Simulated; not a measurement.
# CdP2 (Pna2_1): the host for defect calculations

Aim: the runs on the perfect crystal CdP2 (Pna2_1) that a defect calculation needs first.

Method: plane-wave PAW DFT, LDA; relaxation of the host's cell and atoms; PAW set soft_1, in the first sound run; inputs show where later runs differ.

## (1) Set-up

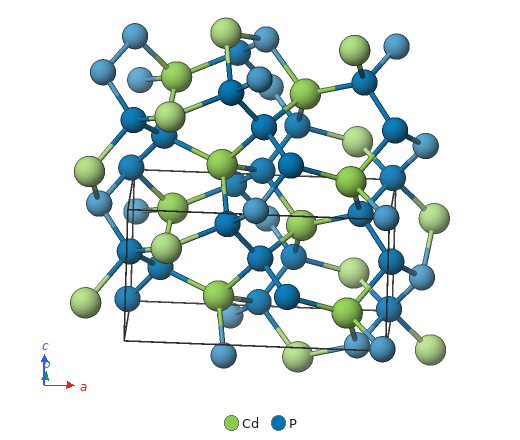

The starting structure, seen slightly off an axis (cadmium green, phosphorus blue). 1×1×2 cells are drawn. Some periodic images of atoms are drawn too.

## (2) Host cell relaxation

Lattice and positions are set free, within the symmetry that the program keeps.

cell/input.yaml reads:

```yaml
crystal:
  lattice:
    - [9.9412829, 0.0, 0.0]
    - [0.0, 5.4303842, 0.0]
    - [0.0, 0.0, 5.197511]
  atoms:
    - { symbol: Cd, position: [0.3470813, 0.39992846, 0.24773788] }
    - { symbol: Cd, position: [0.6529187, 0.60007154, 0.74773788] }
    - { symbol: Cd, position: [0.8470813, 0.10007154, 0.24773788] }
    - { symbol: Cd, position: [0.1529187, 0.89992846, 0.74773788] }
    - { symbol: P, position: [0.50647071, 0.22549387, 0.59812108] }
    - { symbol: P, position: [0.49352929, 0.77450613, 0.09812108] }
    - { symbol: P, position: [0.00647071, 0.27450613, 0.59812108] }
    - { symbol: P, position: [0.99352929, 0.72549387, 0.09812108] }
    - { symbol: P, position: [0.11917268, 0.55935128, 0.40144204] }
    - { symbol: P, position: [0.88082732, 0.44064872, 0.90144204] }
    - { symbol: P, position: [0.61917268, 0.94064872, 0.40144204] }
    - { symbol: P, position: [0.38082732, 0.05935128, 0.90144204] }
basis:
  ecutwfc: 420
  xc_grid: 2
hamiltonian:
  xc: lda
  pseudopotentials: { kind: paw, paw: { folder: soft_1 }, xc_functional: pbe }
kpoints:
  mp_grid: { grid: [3, 5, 6] }
scf:
  occupations: { method: fixed }
  max_iter: 100
relax:
  f_tol: 0.005
  max_steps: 60
  cell: {}
output:
  forces: true
  stress: true
checkpoint:
  write: "../cell.run"
  compress: false
  write_wavefunctions: false
  write_every: 100000
```

On the command line:

```
$ dft run input.yaml --threads 8 --pin off --max-ram 15073MiB --backend cpu --events-out ev --progress --plain --runs-dir out
```

Numbers of over 12 decimals in the logs are rounded to 6 here.

Output:

```text
[... repeated set-up lines and file paths are left out, and long positions are rounded to six places ...]
Engine: dft, aarch64-unknown-linux-gnu
Pseudopotentials: kind: paw
Pseudopotential: Cd, paw, valence charge 20, recommended cutoff 420 eV (normal), soft_1/Cd.paw
Pseudopotential: P, paw, valence charge 5, recommended cutoff 420 eV (normal), soft_1/P.paw
Functional definition: SPW92
  exchange = slater_x
  correlation = pw_c
Crystal: 12 atoms, lattice volume = 280.588 Å³
Basis set: ecut = 420 eV, 5483 PW (Γ), exchange–correlation on 144×80×72 points (8 copies of the dense FFT grid, shifted against one another)
Bands: 72, of which v1, the nominal top of the filled ones, is band 60 counted from 1 (59 counted from 0)
Symmetry: 4 space group operations
Space group: Pna21 (ITA 33), of the structure as read, at distance tolerance 6.5e-5 Å
k-points: 24 of 90 (time reversal used)
Non-local potential: Cd, projectors of the file, l = 0: 3, l = 1: 2, l = 2: 2, l = 3: 1
Non-local potential: P, projectors of the file, l = 0: 2, l = 1: 2, l = 2: 1
PAW form: soft (Blöchl's): semilocal exchange-correlation on the pseudo side does not see the compensation charge
PAW frozen core: Cd, regenerated for the run's functional, and the local potential with it (the file was generated under x = pbe(κ = 0.804, μ = 0.219515), c = pbe(β = 0.066725))
PAW frozen core: P, regenerated for the run's functional, and the local potential with it (the file was generated under x = pbe(κ = 0.804, μ = 0.219515), c = pbe(β = 0.066725))
PAW one-centre angular grid: Cd, 590 points (default); XC on 64 Gauss nodes
PAW one-centre angular grid: P, 110 points (default); XC on 64 Gauss nodes
Initial density: superposition of atomic densities (chi_scale 0.1, normalization cell, long waves kept (reshape's long-wave potential 0.01 eV rms))
Initial wavefunctions: pseudopotential atomic-orbital guess
Functional: x = slater, c = lda
SCF iter   1: F=—  HF=-38281.405165 eV  |F-HF|=—  |Δ(HF+E_count)|=         —  Δρ=3.10e-2  dr2=2.23e0  ethr=3.10e-3  ⟨swp⟩=6.5  Hψ=6664  notcnv=0  defer=234
preconditioner: auto → Resta (q_TF=auto, 2.368 Å⁻¹)  ε∞=5.4  [insulator: Δε(μ)=1.587 eV  Ē_g=9.868 eV  n_scr=56 (ndim 8)  ℏωp=20.8 eV  f_vac=0.032  ε∞_Penn≈5.4]
SCF iter   2: F=—  HF=-38280.913177 eV  |F-HF|=—  |Δ(HF+E_count)|=   4.92e-1  Δρ=1.77e-2  dr2=7.45e-1  ethr=1.86e-3  ⟨swp⟩=2.0  Hψ=2085  notcnv=0  defer=237
SCF iter   3: F=—  HF=-38280.686164 eV  |F-HF|=—  |Δ(HF+E_count)|=   2.27e-1  Δρ=1.78e-3  dr2=1.34e-2  ethr=6.21e-4  ⟨swp⟩=2.9  Hψ=2119  notcnv=0  defer=240
SCF iter   4: F=—  HF=-38280.685483 eV  |F-HF|=—  |Δ(HF+E_count)|=   6.81e-4  Δρ=1.13e-3  dr2=3.71e-3  ethr=1.11e-5  ⟨swp⟩=3.0  Hψ=3130  notcnv=0  defer=240
SCF iter   5: F=—  HF=-38280.684948 eV  |F-HF|=—  |Δ(HF+E_count)|=   5.36e-4  Δρ=3.76e-4  dr2=5.96e-4  ethr=3.09e-6  ⟨swp⟩=2.0  Hψ=3014  notcnv=0  defer=240
SCF iter   6: F=—  HF=-38280.685024 eV  |F-HF|=—  |Δ(HF+E_count)|=   7.69e-5  Δρ=7.68e-5  dr2=2.32e-5  ethr=4.96e-7  ⟨swp⟩=2.0  Hψ=2461  notcnv=0  defer=239
SCF iter   7: F=—  HF=-38280.685099 eV  |F-HF|=—  |Δ(HF+E_count)|=   7.48e-5  Δρ=2.21e-5  dr2=2.12e-6  ethr=1.93e-8  ⟨swp⟩=2.1  Hψ=2509  notcnv=0  defer=237
SCF iter   8: F=—  HF=-38280.685100 eV  |F-HF|=—  |Δ(HF+E_count)|=   5.88e-7  Δρ=5.51e-6  dr2=1.66e-7  ethr=1.77e-9  ⟨swp⟩=2.0  Hψ=2596  notcnv=0  defer=237
SCF iter   9: F=-38280.685100 eV  HF=-38280.685100 eV  |F-HF|=2.08e-9  |Δ(HF+E_count)|=   2.91e-8  Δρ=1.53e-6  dr2=9.41e-9  ethr=8.33e-11  ⟨swp⟩=6.0  Hψ=6116  notcnv=0
SCF 1 converged in 9 iterations: F = -38280.685100 eV  dr2 = 9.41e-9
  greatest PAW one-centre occupation: 1.001 electrons in one spin orbital (limit 2), on the Cd atom at site 3 (counted from 0), in its partial waves of l = 0
relax step   1: F+E_penalty+E_count = -38280.68509979 eV  Δ(F+E_penalty+E_count) = +0.000e0 eV  max|allowed force component| = 2.946e-1 eV/Å  Δτ_max = 0.0000 Å  P = -3.048 GPa  Ω = 280.588 Å³  (9 SCF iters, dr2 threshold 1.00e-7 eV, accepted)
[... the SCF cycles and remarks between the steps are left out from here to the last step ...]
relax step   2: F+E_penalty+E_count = -38280.86982967 eV  Δ(F+E_penalty+E_count) = -1.847e-1 eV  max|allowed force component| = 1.139e-1 eV/Å  Δτ_max = 0.0386 Å  P = +0.565 GPa  Ω = 263.250 Å³  energy of the carried Pulay correction = +1.961e-3 eV  (6 SCF iters, dr2 threshold 1.20e-6 eV, accepted)
relax step   3: F+E_penalty+E_count = -38280.87696222 eV  Δ(F+E_penalty+E_count) = -7.133e-3 eV  max|allowed force component| = 1.305e-2 eV/Å  Δτ_max = 0.0136 Å  P = -0.080 GPa  Ω = 265.968 Å³  energy of the carried Pulay correction = +1.645e-3 eV  (5 SCF iters, dr2 threshold 1.11e-6 eV, accepted)
relax step   4: F+E_penalty+E_count = -38280.87715931 eV  Δ(F+E_penalty+E_count) = -1.971e-4 eV  max|allowed force component| = 2.373e-3 eV/Å  Δτ_max = 0.0011 Å  P = -0.009 GPa  Ω = 265.704 Å³  energy of the carried Pulay correction = +1.675e-3 eV  (5 SCF iters, dr2 threshold 3.67e-8 eV, accepted)
Basis set: ecut = 420 eV, 5233 PW (Γ), exchange–correlation on 144×72×72 points (8 copies of the dense FFT grid, shifted against one another)
Initial wavefunctions: pseudopotential atomic-orbital guess (no wavefunctions were taken with the density)
iter 1 solved again at ethr=2.35e-7 eV; its pass at ethr=3.10e-3 eV (dr2=2.82e-4 eV) is discarded
SCF iter   1: F=—  HF=-38280.875662 eV  |F-HF|=—  |Δ(HF+E_count)|=         —  Δρ=4.71e-5  dr2=9.55e-7  ethr=2.35e-7  ⟨swp⟩=4.6  Hψ=11680  notcnv=0  defer=240
SCF iter   2: F=—  HF=-38280.875764 eV  |F-HF|=—  |Δ(HF+E_count)|=   1.02e-4  Δρ=2.25e-5  dr2=3.15e-7  ethr=7.96e-10  ⟨swp⟩=3.1  Hψ=3803  notcnv=0  defer=240
SCF iter   3: F=—  HF=-38280.875764 eV  |F-HF|=—  |Δ(HF+E_count)|=   7.47e-8  Δρ=8.22e-6  dr2=3.03e-8  ethr=2.63e-10  ⟨swp⟩=2.2  Hψ=2385  notcnv=0  defer=240
SCF iter   4: F=—  HF=-38280.875764 eV  |F-HF|=—  |Δ(HF+E_count)|=   1.01e-8  Δρ=3.54e-7  dr2=2.26e-10  ethr=2.52e-11  ⟨swp⟩=2.3  Hψ=3028  notcnv=0  defer=240
SCF iter   5: F=-38280.875764 eV  HF=-38280.875764 eV  |F-HF|=0.00e0  |Δ(HF+E_count)|=  2.69e-10  Δρ=7.82e-8  dr2=1.34e-11  ethr=1.00e-12  ⟨swp⟩=6.4  Hψ=6747  notcnv=0
SCF 5 converged in 5 iterations: F = -38280.875764 eV  dr2 = 1.34e-11
relax step   5: F+E_penalty+E_count = -38280.87576391 eV  Δ(F+E_penalty+E_count) = +1.395e-3 eV  max|allowed force component| = 2.388e-3 eV/Å  Δτ_max = 0.0000 Å  P = -0.014 GPa  Ω = 265.704 Å³  stress off target by 2.73e-2 GPa  SCF on the basis re-selected at this cell (its energy is not comparable with the rows above)  (5 SCF iters)
basis re-selected at this cell: Δ(F+E_penalty+E_count) = +1.395e-3 eV, ΔP = -0.005 GPa vs the last step (what re-selecting the basis moved, of the pressure what is left beyond the Pulay correction that the steps carried, after the strain that the cell walked [...]
SCF converged after 5 iterations
Free energy (F): -38280.875764 eV
Harris-Foulkes:  -38280.875764 eV  (|F-HF|=0.00e0)
Internal energy: -38280.875764 eV  (E = F + TS)
E sigma→0 (E₀):  -38280.875764 eV
Fermi energy:    7.585939 eV
--- Per-component energies (eV) ---
  E_band       = -1998.028589
  E_kinetic    = 2320.104602
  E_local      = -16944.398195  (includes V_loc(G=0)·N_el)
  E_nonlocal   = 770.717331
  E_hartree    = 7711.225088
  E_xc         = -1205.227778
  E_vxc        = -1281.243516  (∫ρ·V_xc dr)
  E_paw        = -20078.074028  (= ΣΔE_a)
  E_vpaw       = -2285.659779  (= ΣTr[D̂ρ^β])
  E_aug_tail   = 0.001150  (compensation charges beyond the density's cutoff)
  E_ewald      = -10859.229024
  E_core_change = 4.005091  (= ΣΔE_core)
  E_smearing   = -0.000000  (= −TS)
  E_closure    = 0.000000  (closes the sum)
  Σ components = -38280.875764   (vs F -38280.875764, Δ=0.00e0)
--- Forces (eV/Å), atoms counted from 1 ---
  atom   1  Cd    -0.00104911     0.00207801    -0.00132327
  atom   2  Cd     0.00104911    -0.00207801    -0.00132327
  atom   3  Cd    -0.00104911    -0.00207801    -0.00132327
  atom   4  Cd     0.00104911     0.00207801    -0.00132327
  atom   5  P     -0.00100977    -0.00160085     0.00049964
  atom   6  P      0.00100977     0.00160085     0.00049964
  atom   7  P     -0.00100977     0.00160085     0.00049964
  atom   8  P      0.00100977    -0.00160085     0.00049964
  atom   9  P      0.00185557     0.00238808     0.00082363
  atom  10  P     -0.00185557    -0.00238808     0.00082363
  atom  11  P      0.00185557    -0.00238808     0.00082363
  atom  12  P     -0.00185557     0.00238808     0.00082363
  max |Σ_I F_I| component: 9.00e-9 eV/Å
--- Stress (GPa, compression-positive) ---
       -0.008542       0.000000      -0.000000
        0.000000      -0.027263       0.000000
       -0.000000       0.000000      -0.006945
  P = ⅓ Tr σ = -0.0142 GPa (-0.142 kbar)
--- Relaxed structure (4 steps of the walk, 4 accepted, 1 SCFs on fresh bases) ---
  F+E_penalty+E_count = -38280.87576391 eV   max|allowed force component| = 2.388e-3 eV/Å   (the final SCF, on the basis selected at the relaxed cell)
  cell:  # Å, volume = 265.7043 Å³
    - [9.760038, 0.0, 0.0]
    - [0.0, 5.330066, 0.0]
    - [0.0, 0.0, 5.107572]
  atoms:
    - { symbol: Cd, position: [0.347613, 0.399710, 0.247275] }
    - { symbol: Cd, position: [0.652387, 0.600290, 0.747275] }
    - { symbol: Cd, position: [0.847613, 0.100290, 0.247275] }
    - { symbol: Cd, position: [0.152387, 0.899710, 0.747275] }
    - { symbol: P, position: [0.506176, 0.230472, 0.596818] }
    - { symbol: P, position: [0.493824, 0.769528, 0.096818] }
    - { symbol: P, position: [0.006176, 0.269528, 0.596818] }
    - { symbol: P, position: [0.993824, 0.730472, 0.096818] }
    - { symbol: P, position: [0.122119, 0.561399, 0.403207] }
    - { symbol: P, position: [0.877881, 0.438601, 0.903207] }
    - { symbol: P, position: [0.622119, 0.938601, 0.403207] }
    - { symbol: P, position: [0.377881, 0.061399, 0.903207] }
```

Elapsed: 22 s, on 8 threads of Arm Neoverse V2, shared host; peak memory 1.1 GiB; 2.7 min of CPU time.

The steps of the relaxation:

| step | energy less that of the first step (eV) | largest force component (eV/Å) | pressure (GPa) | volume (Å³) |
| --- | --- | --- | --- | --- |
| 1 | 0.0000 | 0.2946 | -3.05 | 280.59 |
| 2 | -0.1847 | 0.1139 | 0.56 | 263.25 |
| 3 | -0.1919 | 0.0130 | -0.08 | 265.97 |
| 4 | -0.1921 | 0.0024 | -0.01 | 265.70 |
| 5* | -0.1907 | 0.0024 | -0.01 | 265.70 |

Relaxation steps marked * repeat the geometry before them on a plane-wave basis chosen anew for their cell, so energy and pressure can jump there.

The run keeps the 4 symmetry operations that it works with, so distortions that break them were not tested.

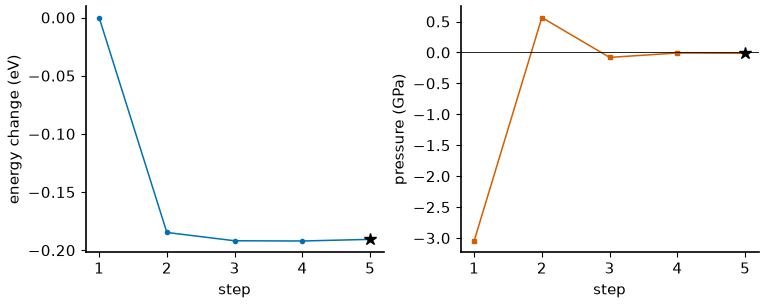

Energy and pressure along the relaxation. Stars mark steps on a basis chosen anew.

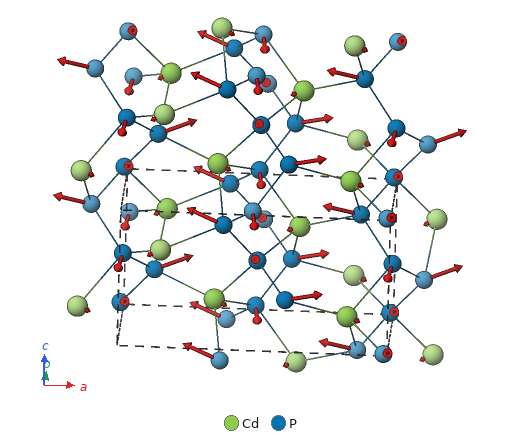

Displacements in the relaxation, exaggerated, measured against the changing cell; the longest in the cell stands for 0.03 Å. 1×1×2 cells are drawn. Some periodic images of atoms are drawn too.

| conventional cell, symmetrised | before | after | change |
| --- | --- | --- | --- |
| a (Å) | 9.941 | 9.760 | -1.8 % |
| b (Å) | 5.430 | 5.330 | -1.8 % |
| c (Å) | 5.198 | 5.108 | -1.7 % |
| volume (Å³/atom) | 23.38 | 22.14 | -5.3 % |

The atoms that moved most (Å, as changes of fractional coordinates times the final cell):

| atom | dx | dy | dz | length |
| --- | --- | --- | --- | --- |
| P10 | -0.029 | -0.011 | 0.009 | 0.032 |
| P9 | 0.029 | 0.011 | 0.009 | 0.032 |
| P11 | 0.029 | -0.011 | 0.009 | 0.032 |
| P12 | -0.029 | 0.011 | 0.009 | 0.032 |
| P6 | 0.003 | -0.027 | -0.007 | 0.028 |
| P5 | -0.003 | 0.027 | -0.007 | 0.028 |
| P7 | -0.003 | -0.027 | -0.007 | 0.028 |
| P8 | 0.003 | 0.027 | -0.007 | 0.028 |

This step gave:

| Item | Value |
| --- | --- |
| pressure | -0.01425 GPa |

The relaxation ends with a largest force component of 0.0024 eV/Å and a pressure of -0.01 GPa.

## (3) Primitive cell on a dense mesh

A dense mesh gives the host's converged energy, against which the supercell's sampling is tested.

This step: plane-wave PAW DFT, LDA; single point of the host's primitive cell on a dense mesh; PAW set soft_1.

dense/input.yaml reads:

```yaml
crystal:
  lattice:
    - [9.7600382025, 0.0, 0.0]
    - [0.0, 5.3300656379, 0.0]
    - [0.0, 0.0, 5.1075718808]
  atoms:
    - { symbol: Cd, position: [0.3476130722, 0.3997095796, 0.2472753607] }
    - { symbol: Cd, position: [0.6523869278, 0.6002904204, 0.7472753607] }
    - { symbol: Cd, position: [0.8476130722, 0.1002904204, 0.2472753607] }
    - { symbol: Cd, position: [0.1523869278, 0.8997095796, 0.7472753607] }
    - { symbol: P, position: [0.5061762477, 0.2304724882, 0.5968181733] }
    - { symbol: P, position: [0.4938237523, 0.7695275118, 0.0968181733] }
    - { symbol: P, position: [0.0061762477, 0.2695275118, 0.5968181733] }
    - { symbol: P, position: [0.9938237523, 0.7304724882, 0.0968181733] }
    - { symbol: P, position: [0.1221187392, 0.5613985412, 0.403207466] }
    - { symbol: P, position: [0.8778812608, 0.4386014588, 0.903207466] }
    - { symbol: P, position: [0.6221187392, 0.9386014588, 0.403207466] }
    - { symbol: P, position: [0.3778812608, 0.0613985412, 0.903207466] }
basis:
  ecutwfc: 420
  xc_grid: 2
hamiltonian:
  xc: lda
  pseudopotentials: { kind: paw, paw: { folder: soft_1 }, xc_functional: pbe }
kpoints:
  mp_grid: { grid: [3, 5, 6] }
scf:
  occupations: { method: fermi_dirac, width: 0.01 }
  max_iter: 80
```

Output:

```text
[...]
Crystal: 12 atoms, lattice volume = 265.704 Å³
Basis set: ecut = 420 eV, 5233 PW (Γ), exchange–correlation on 144×72×72 points (8 copies of the dense FFT grid, shifted against one another)
Bands: 72, of which v1, the nominal top of the filled ones, is band 60 counted from 1 (59 counted from 0)
Symmetry: 4 space group operations
[...]
k-points: 24 of 90 (time reversal used)
[...]
SCF iter   1: F=—  HF=-38281.662410 eV  |F-HF|=—  |Δ(HF+E_count)|=         —  Δρ=3.29e-2  dr2=2.39e0  ethr=3.10e-3  ⟨swp⟩=8.7  Hψ=8256  notcnv=0  defer=5
[...]
SCF iter   3: F=—  HF=-38280.874116 eV  |F-HF|=—  |Δ(HF+E_count)|=   2.49e-1  Δρ=1.86e-3  dr2=1.19e-2  ethr=6.77e-4  ⟨swp⟩=3.0  Hψ=2306  notcnv=0  defer=48
automatic band count: iteration 3 solves 69 bands in place of 72: the levels show a gap, and the empty bands left out lie too high to hold charge; the band table lists the bands solved (type scf.n_extra_bands for more)
SCF iter   4: F=—  HF=-38280.875677 eV  |F-HF|=—  |Δ(HF+E_count)|=   1.56e-3  Δρ=5.26e-4  dr2=1.79e-3  ethr=9.89e-6  ⟨swp⟩=3.0  Hψ=3072  notcnv=0  defer=48
[...]
SCF iter   8: F=-38280.875764 eV  HF=-38280.875764 eV  |F-HF|=2.18e-8  |Δ(HF+E_count)|=   1.40e-7  Δρ=7.22e-6  dr2=2.42e-7  ethr=2.21e-10  ⟨swp⟩=2.0  Hψ=5025  notcnv=0
SCF 1 converged in 8 iterations: F = -38280.875764 eV  dr2 = 2.42e-7
[...]
SCF converged after 8 iterations
Free energy (F): -38280.875764 eV
[...]
Internal energy: -38280.875764 eV  (E = F + TS)
E sigma→0 (E₀):  -38280.875764 eV
Fermi energy:    8.303666 eV
[...]
```

It took 4.8 s on 8 threads; peak memory 1.1 GiB; 36 s of CPU time.

## (4) Self-consistent run

This step: plane-wave PAW DFT, LDA; single point of the defect-free supercell, a test of its k-points; PAW set soft_1.

System of this step: CdP2 (Pna2_1). The structure is orthorhombic, space group Pna2_1 (No. 33). Conventional cell: a = 9.760 Å, b = 5.330 Å, c = 5.108 Å, α = 90.00°, β = 90.00°, γ = 90.00°. Nearest to Cd lie 4 P at 2.49 to 2.55 Å. P has 2 P at 2.16 to 2.20 Å and 2 Cd at 2.53 to 2.55 Å nearest. Nearest to P lie 2 P at 2.16 to 2.20 Å and 2 Cd at 2.49 to 2.54 Å. Farther neighbours are not listed.

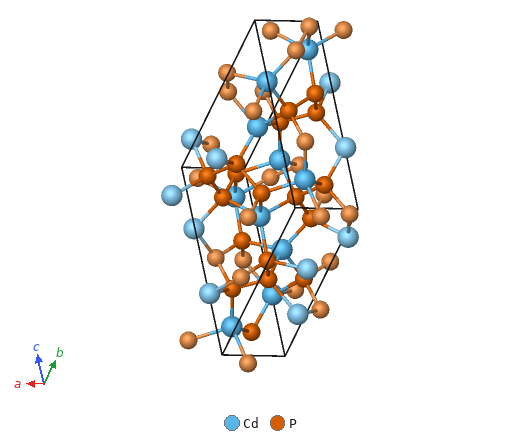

The cell of this step (cadmium blue, phosphorus orange). Some periodic images of atoms are drawn too.

pristine.sampling/input.yaml reads:

```yaml
crystal:
  lattice:
    - [0.0, 5.3300656379, 5.1075718808]
    - [9.7600382025, 0.0, 5.1075718808]
    - [9.7600382025, 5.3300656379, 0.0]
  atoms:
    - { symbol: Cd, position: [0.1496859341, 0.0975894266, 0.2500236456] }
    - { symbol: Cd, position: [0.6496859341, 0.5975894266, 0.7500236456] }
    - { symbol: Cd, position: [0.3475894266, 0.3996859341, 0.2527009937] }
    - { symbol: Cd, position: [0.8475894266, 0.8996859341, 0.7527009937] }
    - { symbol: Cd, position: [0.2499763544, 0.9972990063, 0.8503140659] }
    - { symbol: Cd, position: [0.7499763544, 0.4972990063, 0.3503140659] }
    - { symbol: Cd, position: [0.2472990063, 0.4999763544, 0.6524105734] }
    - { symbol: Cd, position: [0.7472990063, -2.36456e-05, 0.1524105734] }
    - { symbol: P, position: [0.1605572069, 0.4362609664, 0.0699152813] }
    - { symbol: P, position: [0.6605572069, 0.9362609664, 0.5699152813] }
    - { symbol: P, position: [0.1862609664, 0.9105572069, 0.5832665454] }
    - { symbol: P, position: [0.6862609664, 0.4105572069, 0.0832665454] }
    - { symbol: P, position: [0.4300847187, 0.1667334546, 0.8394427931] }
    - { symbol: P, position: [0.9300847187, 0.6667334546, 0.3394427931] }
    - { symbol: P, position: [0.4167334546, 0.6800847187, 0.3137390336] }
    - { symbol: P, position: [0.9167334546, 0.1800847187, 0.8137390336] }
    - { symbol: P, position: [0.421243634, 0.981963832, 0.1401549072] }
    - { symbol: P, position: [0.921243634, 0.481963832, 0.6401549072] }
    - { symbol: P, position: [0.231963832, 0.671243634, 0.2066376268] }
    - { symbol: P, position: [0.731963832, 0.171243634, 0.7066376268] }
    - { symbol: P, position: [0.3598450928, 0.0433623732, 0.578756366] }
    - { symbol: P, position: [0.8598450928, 0.5433623732, 0.078756366] }
    - { symbol: P, position: [0.2933623732, 0.6098450928, 0.768036168] }
    - { symbol: P, position: [0.7933623732, 0.1098450928, 0.268036168] }
basis:
  ecutwfc: 420
  xc_grid: 2
hamiltonian:
  xc: lda
  pseudopotentials: { kind: paw, paw: { folder: soft_1 }, xc_functional: pbe }
kpoints:
  mp_grid: { grid: [1, 1, 1], shift: [0.25, 0.25, 0.25] }
scf:
  occupations: { method: fermi_dirac, width: 0.01 }
  max_iter: 80
```

Output:

```text
[...]
Crystal: 24 atoms, lattice volume = 531.409 Å³
Basis set: ecut = 420 eV, 10433 PW (Γ), exchange–correlation on 100×150×150 points (8 copies of the dense FFT grid, shifted against one another)
Bands: 144, of which v1, the nominal top of the filled ones, is band 120 counted from 1 (119 counted from 0)
Symmetry: 2 space group operations
k-points: 1
[...]
SCF iter   1: F=—  HF=-76561.360508 eV  |F-HF|=—  |Δ(HF+E_count)|=         —  Δρ=3.41e-2  dr2=5.22e0  ethr=3.10e-3  ⟨swp⟩=9.0  Hψ=684  notcnv=0
[...]
SCF iter   9: F=-76559.643433 eV  HF=-76559.643433 eV  |F-HF|=2.84e-8  |Δ(HF+E_count)|=   1.36e-7  Δρ=2.72e-6  dr2=6.81e-8  ethr=2.21e-10  ⟨swp⟩=3.0  Hψ=289  notcnv=0
SCF 1 converged in 9 iterations: F = -76559.643433 eV  dr2 = 6.81e-8
[...]
SCF converged after 9 iterations
Free energy (F): -76559.643433 eV
[...]
Internal energy: -76559.643433 eV  (E = F + TS)
E sigma→0 (E₀):  -76559.643433 eV
Fermi energy:    8.322106 eV
[...]
```

The job ended after 1.6 s (8 threads; peak memory 0.73 GiB).

This step gave:

- energy over dense mesh: 0.08784 eV/atom

[end of part 1 of 2]

[Logs are printed without paths, hosts, clocks, repeated set-up lines and the standing remarks that a program may print on its own settings, such as how far it seeks lower states.]

[Hosts, paths, dates, database ids (printed as entryN), source tags and the programs' standing remarks are cut or masked in the printed files.]

[Runs of the host that timed out are not shown.]

[For some hosts the program warned that the k-mesh of the response run may be too coarse for force constants and the static dielectric constant; such warnings are not always shown.]

[The program warned that the k-mesh of a response run behind this text may be too coarse: force constants, and the static dielectric constant and all else formed from them, are not shown converged.]
